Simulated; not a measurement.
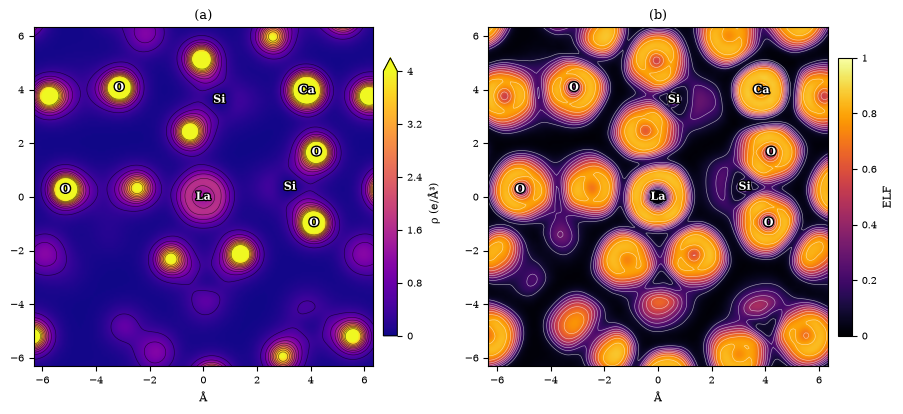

The picture shows: CaLa4Si3O13. (a) valence charge density (pseudo); (b) electron localisation function on the (111) plane of the conventional cell.

Space group P6₃; a structure from a database of computed crystals, not necessarily the ambient phase.

Computed with DFT PBEsol, scalar-relativistic, plane waves, PAW.

In a PAW calculation such maps are meaningful between the atoms, not at the nuclei.

Q: What does the map show?

A: Atoms in the plane: Ca, La, Si and O. Atoms just off the plane (La, 0.9 Å away, Si, 0.4 Å away and O, 0.3 Å away) can leave unmarked features too. Si–O (1.64 Å): ρ is about 1.2 e/Å³ halfway; the ELF peaks at about 0.85 between the atoms: a polar covalent bond. Ca–O (2.35 Å): ρ at the midpoint is about 0.27 e/Å³; the ELF is about 0.10 at the midpoint (a largely ionic contact). Between the atoms the lowest density in this plane is 0.02 e/Å³. The features right at Ca and La lie inside the PAW spheres, where the map follows smoothed inner orbitals and isn't to be read closely.

Cost: the PBEsol cell relaxation behind this (42 atoms in its input) took 3.3 min on 8 threads of Intel Xeon 6975P-C (Granite Rapids), with a peak memory of 4 GiB. The host was shared, so the time is rough. The program was a development build.
